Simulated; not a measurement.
**Run report: SiN2H9 (charge +1), single-point calculation**

System: SiN2H9, charge +1.
Method: RHF-CCSD(T), frozen core/def2-TZVPP.

The geometry comes from this level: PBE0-D4/def2-TZVP.

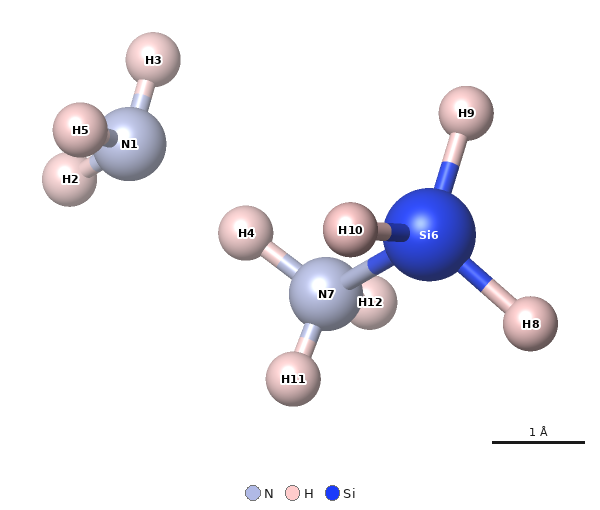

Fig. 1: The structure as given in the input (ball-and-stick view, seen at a tilt; atoms are numbered from 1 in the order of the input).

Input file
```yaml
crystal:
  periodic: [false, false, false]
  atoms:
    - {symbol: N, position_ang: [-0.869503, -0.027716, -1.819428]}
    - {symbol: H, position_ang: [-1.851573, 0.101448, -2.046941]}
    - {symbol: H, position_ang: [-0.598321, -0.918259, -2.227049]}
    - {symbol: H, position_ang: [-0.613715, 0.038097, -0.227272]}
    - {symbol: H, position_ang: [-0.362573, 0.687616, -2.333336]}
    - {symbol: Si, position_ang: [1.366789, -0.043065, 1.268586]}
    - {symbol: N, position_ang: [-0.434179, 0.082788, 0.866664]}
    - {symbol: H, position_ang: [1.453476, 0.028357, 2.737906]}
    - {symbol: H, position_ang: [1.758528, -1.347252, 0.703886]}
    - {symbol: H, position_ang: [1.959589, 1.113408, 0.572553]}
    - {symbol: H, position_ang: [-0.837560, 0.955064, 1.208145]}
    - {symbol: H, position_ang: [-0.970957, -0.670484, 1.296386]}
basis:
  gaussian: {orbitals: def2-TZVPP}
total_charge: 1
correlation: {method: ccsd_t}
```

Run on 4 threads of AMD EPYC, 23 GiB of memory available, shared host.

Command:
```bash
dft run in.yaml --threads 4 --pin off --events-out ev --progress --plain --max-ram 9574MiB
```

Output
```
Functional definition: HF
  name "HF"
  cite "Fock, Z. Phys. 61, 126 (1930) doi:10.1007/BF01340294"
  parent pbe
  exchange = exact_x
  correlation = 0
1302 factors; integrals over basis functions are off by at most 1.2e-3 eV
mean field evaluation 1: about -10958.9355 eV, gradient 5.4e1 eV
mean field evaluation 2: about -10959.0500 eV, gradient 5.4e1 eV
mean field evaluation 4: about -10964.7293 eV, gradient 3.0e0 eV
mean field evaluation 8: about -10964.7731 eV, gradient 9.7e-2 eV
mean field evaluation 16: about -10963.1875 eV, gradient 2.8e1 eV
mean field -10964.77314319 eV, -402.9479808221 hartree, gradient 2.1e-6 eV, S^2 0.000000; 0 other end points of the search recorded, 0 dependent functions left out
7 core orbitals not correlated: weight in the atoms' cores, before any rotation towards them, 1.000 or more for the frozen orbitals, at most 0.000 for the correlated occupied ones
reference -10964.77314319 eV, -402.9479808221 hartree; 11, 11 occupied and 212, 212 virtual orbitals, 1302 factors
second order -16.08542048 eV of doubles, -0.00000000 eV of singles
cycle   1  -16.83359241 eV  change   -7.5e-1 eV  update   7.4e-2
cycle   2  -17.26311167 eV  change   -4.3e-1 eV  update   2.3e-2
cycle   3  -17.30897641 eV  change   -4.6e-2 eV  update   7.8e-3
cycle   4  -17.30602527 eV  change    3.0e-3 eV  update   2.0e-3
cycle   5  -17.30646037 eV  change   -4.4e-4 eV  update   7.7e-4
cycle   6  -17.30645371 eV  change    6.7e-6 eV  update   2.1e-4
cycle   7  -17.30637261 eV  change    8.1e-5 eV  update   7.5e-5
cycle   8  -17.30635803 eV  change    1.5e-5 eV  update   2.5e-5
perturbative correction -0.54900316 eV, -0.0201754939 hartree
Total energy: -10982.62850438 eV, -403.6041532430 hartree
```

Results in brief

- outcome: converged
- total energy: −10982.6285 eV
- mean-field energy: −10964.7731 eV
- CCSD correlation: −17.3064 eV
- (T) correction: −0.5490 eV
- T1 diagnostic: 0.008
- SCF solution under orbital rotations: stable
- wall time: 35 s (CPU time 2.3 min)
- peak memory: 3.9 GiB
